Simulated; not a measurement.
**Single-point calculation, with input and output: LiPb**

LiPb (2 atoms in the cell), computed with DFT r2SCAN, scalar-relativistic, plane waves, PAW, no spin polarisation.

The structure derives from an entry of the Crystallography Open Database. It belongs to a series of runs on one base structure; here: the database's cell and atoms.

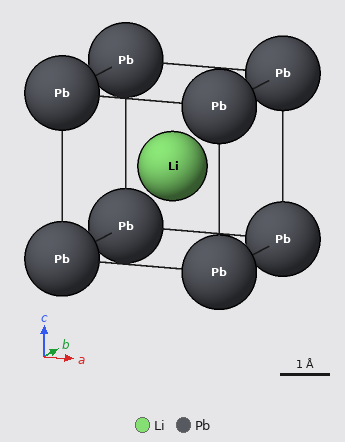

*The structure as given in the input (spheres-only view of the cell of the calculation, seen slightly off an axis). An atom can appear more than once, as a periodic image.*

### Input
```yaml
crystal:
  lattice:
    - [3.522, 0.0, 0.0]
    - [0.0, 3.522, 0.0]
    - [0.0, 0.0, 3.522]
  atoms:
    - { symbol: Li, position: [0.5, 0.5, 0.5] }
    - { symbol: Pb, position: [0.0, 0.0, 0.0] }
basis:
  ecutwfc: 500
kpoints:
  mp_grid: { grid: [12, 12, 12] }
hamiltonian:
  xc: r2scan
scf:
  occupations: { method: gaussian, width: 0.1 }
output:
  forces: true
  stress: true
  eigenvalues: true
  populations: true
```

Launch command:
```bash
dft run input.yaml --threads 1 --pin off --max-ram 2560MiB --backend cpu --events-out ev --progress --plain --runs-dir out
```

### Output
```
Engine: dft, aarch64-unknown-linux-gnu
Pseudopotentials: kind: paw
Pseudopotential: Li, paw, valence charge 3, recommended cutoff 500 eV (meta_gga), Li.paw
Pseudopotential: Pb, paw, valence charge 14, recommended cutoff 500 eV (meta_gga), Pb.paw
Functional definition: r2SCAN
  parameter k0 = 0.174
  parameter k1 = 0.065
  parameter a1 = 4.9479
  exchange = r2scan_x(k0 = k0, k1 = k1, a1 = a1)
  correlation = r2scan_c
Crystal: 2 atoms, lattice volume = 43.689 Å³
Basis set: ecut = 500 eV, 1141 PW (Γ), exchange–correlation on 108×108×108 points (64 copies of the dense FFT grid, shifted against one another)
Bands: 13, of which v1, the nominal top of the filled ones, is band 9 counted from 1 (8 counted from 0)
Symmetry: 48 space group operations
Space group: Pm-3m (ITA 221), of the structure as read, at distance tolerance 3.5e-5 Å
k-points: 84 of 1728
Non-local potential: Li, projectors of the file, l = 0: 3, l = 1: 2, l = 2: 1
Non-local potential: Pb, projectors of the file, l = 0: 2, l = 1: 2, l = 2: 2, l = 3: 2
PAW form: soft (Blöchl's): semilocal exchange-correlation on the pseudo side does not see the compensation charge
PAW frozen core: Pb, regenerated for the run's functional (the file was generated under x = pbe(κ = 0.804, μ = 0.2195149727645171), c = pbe(β = 0.06672455060314922))
PAW one-centre angular grid: Li, 302 points (default); XC on 327 of its mesh's 2665 points in the sphere
PAW one-centre angular grid: Pb, 590 points (default); XC on 160 Gauss nodes
Initial density: superposition of atomic densities (neutral atoms: chi_scale 0, normalization atom), corrected by the library's trained network
Initial wavefunctions: pseudopotential atomic-orbital guess
Functional: x = r2scan, c = r2scan; τ floored in thin density (d = 2e-4 eV/Å³)
SCF iter   1: F=—  HF=-12126.598094 eV  |F-HF|=—  |Δ(HF+E_count)|=         —  Δρ=6.25e-3  dr2=1.33e-2  dr2_τ=3.24e-3  ethr=1.77e-3  ⟨swp⟩=6.0  Hψ=6560  notcnv=0
preconditioner: auto → none  [metal: Δε(μ)=0.035 eV  Ē_g=18.936 eV  σ=0.100 eV  W_gap=0.19  n_scr=6 (ndim 8)  ℏωp=21.8 eV  f_vac=0.000  D(μ)=0.63/eV (n_scr^D=0)  sad-step TF]
SCF iter   2: F=—  HF=-12126.616852 eV  |F-HF|=—  |Δ(HF+E_count)|=   1.88e-2  Δρ=3.23e-3  dr2=4.99e-3  dr2_τ=7.72e-5  ethr=7.83e-5  ⟨swp⟩=2.0  Hψ=2819  notcnv=0  defer=37
SCF iter   3: F=—  HF=-12126.617169 eV  |F-HF|=—  |Δ(HF+E_count)|=   3.17e-4  Δρ=4.00e-4  dr2=6.95e-5  dr2_τ=1.04e-5  ethr=2.94e-5  ⟨swp⟩=2.1  Hψ=1805  notcnv=0  defer=37
SCF iter   4: F=—  HF=-12126.617226 eV  |F-HF|=—  |Δ(HF+E_count)|=   5.70e-5  Δρ=1.17e-4  dr2=8.57e-6  dr2_τ=1.97e-7  ethr=4.09e-7  ⟨swp⟩=3.0  Hψ=1779  notcnv=0  defer=37
SCF iter   5: F=—  HF=-12126.617237 eV  |F-HF|=—  |Δ(HF+E_count)|=   1.15e-5  Δρ=2.19e-5  dr2=2.96e-7  dr2_τ=8.20e-9  ethr=5.04e-8  ⟨swp⟩=2.3  Hψ=1424  notcnv=0  defer=37
SCF iter   6: F=-12126.617238 eV  HF=-12126.617238 eV  |F-HF|=1.63e-8  |Δ(HF+E_count)|=   9.39e-7  Δρ=8.06e-6  dr2=2.72e-8  dr2_τ=3.81e-10  ethr=5.88e-10  ⟨swp⟩=8.3  Hψ=5609  notcnv=0
SCF 1 converged in 6 iterations: F = -12126.617238 eV  dr2 = 2.72e-8
  greatest PAW one-centre occupation: 0.999 electrons in one spin orbital (limit 2), on the Li atom at site 0 (counted from 0), in its partial waves of l = 0
```

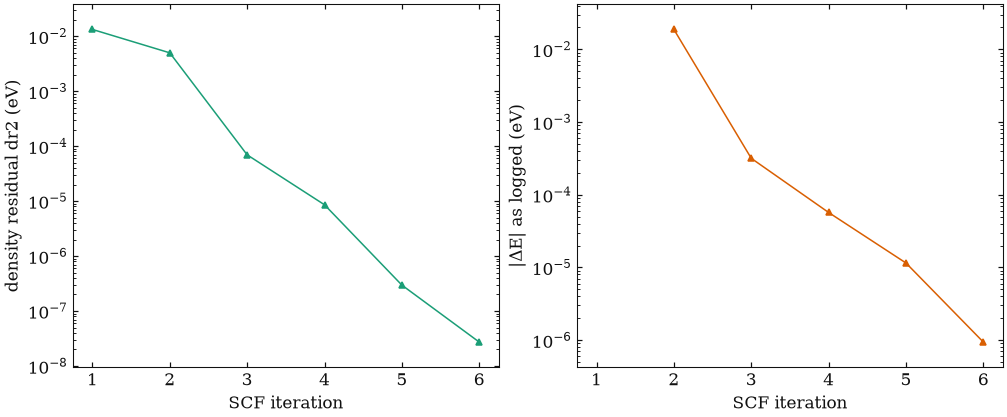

*Convergence of the self-consistent field: density residual dr2 and size of the energy change against the SCF iteration.*

The residual falls at every step.

```
SCF converged after 6 iterations
Free energy (F): -12126.617238 eV
Harris-Foulkes:  -12126.617238 eV  (|F-HF|=1.63e-8)
Internal energy: -12126.614089 eV  (E = F + TS)
E sigma→0 (E₀):  -12126.615663 eV
Entropy (-TS):   -0.003149 eV (-1.575 meV/atom)
Fermi energy:    8.418998 eV
--- Per-component energies (eV) ---
  E_band       = -151.837299
  E_kinetic    = 311.928947
  E_local      = -1238.344391  (includes V_loc(G=0)·N_el)
  E_nonlocal   = 316.969804
  E_hartree    = 484.379527
  E_xc         = -218.115924
  E_vxc        = -160.064521  (∫ρ·V_xc dr)
  E_paw        = -10457.666380  (= ΣΔE_a)
  E_vpaw       = -363.030934  (= ΣTr[D̂ρ^β])
  E_aug_tail   = -0.000080  (compensation charges beyond the density's cutoff)
  E_vtau       = 11.950779  (kinetic-family band-sum trace: ∫τ·v_τ [+ j·A + Jᵃ·Aᵃ] dr)
  E_ewald      = -1326.731093
  E_core_change = 0.965502  (= ΣΔE_core)
  E_smearing   = -0.003149  (= −TS)
  E_closure    = -0.000000  (closes the sum)
  Σ components = -12126.617238   (vs F -12126.617238, Δ=0.00e0)
--- Forces (eV/Å), atoms counted from 1 ---
  atom   1  Li     0.00000000    -0.00000000    -0.00000000
  atom   2  Pb    -0.00000000     0.00000000     0.00000000
  max |Σ_I F_I| component: 1.02e-29 eV/Å
--- Stress (GPa, compression-positive) ---
        0.717587       0.000000       0.000000
       -0.000000       0.717587       0.000000
        0.000000       0.000000       0.717587
  P = ⅓ Tr σ = 0.7176 GPa (7.176 kbar)
--- Band table (eV; the first three rows and the last of 84) ---
  k-point 0: bands = ["-40.0237", "-9.1948", "-9.1948", "-8.9166", "-8.9166", "-8.9166", "-2.7887", "10.8258", "10.8258", "10.8258", "14.7062", "15.1939", "15.1939"]
  k-point 1: bands = ["-40.0236", "-9.1937", "-9.1783", "-8.9227", "-8.9227", "-8.9161", "-2.7131", "9.9672", "10.9277", "10.9277", "14.8229", "15.2582", "16.0861"]
  k-point 2: bands = ["-40.0234", "-9.1905", "-9.1332", "-8.9391", "-8.9391", "-8.9147", "-2.4901", "8.3885", "11.2270", "11.2270", "14.8822", "15.4512", "18.0315"]
  k-point 83: bands = ["-40.0200", "-9.1123", "-9.1123", "-9.1123", "-8.7710", "-8.7710", "2.5588", "7.6045", "7.6045", "7.6045", "11.2186", "11.2186", "11.2186"]
--- Löwdin populations: 2 sites ---
  site symbol       q [e]
     0     Li      2.3209
     1     Pb     14.5982
  spilling = 0.004757 (of n_electrons = 17.000000)
```

### File populations.tsv
```
# site	symbol	l	j	q
# orbitals = lowdin
# n_electrons = 17.000000
# spilling = 0.004757
0	Li	0_1S	-	1.966535
0	Li	0_2S	-	0.354366
1	Pb	0_6S	-	1.745032
1	Pb	1_6P	-	2.864523
1	Pb	2_5D	-	9.988669
```

### Key numbers

- outcome: converged
- space group (tolerance 0.01 Å): Pm-3m (221)
- electrons treated: 17
- free energy: −12126.6172 eV
- Fermi energy: 8.419 eV
- gap on the k-point mesh: none (metallic)
- pressure: 0.72 GPa
- largest force (length of the vector): under 0.001 eV/Å
- hardware: 1 thread of Arm Neoverse V2, 24 GiB of memory available, shared host
- wall time: 7.7 s
- peak memory: 0.4 GiB

Spin–orbit coupling is left out, which matters for Pb.
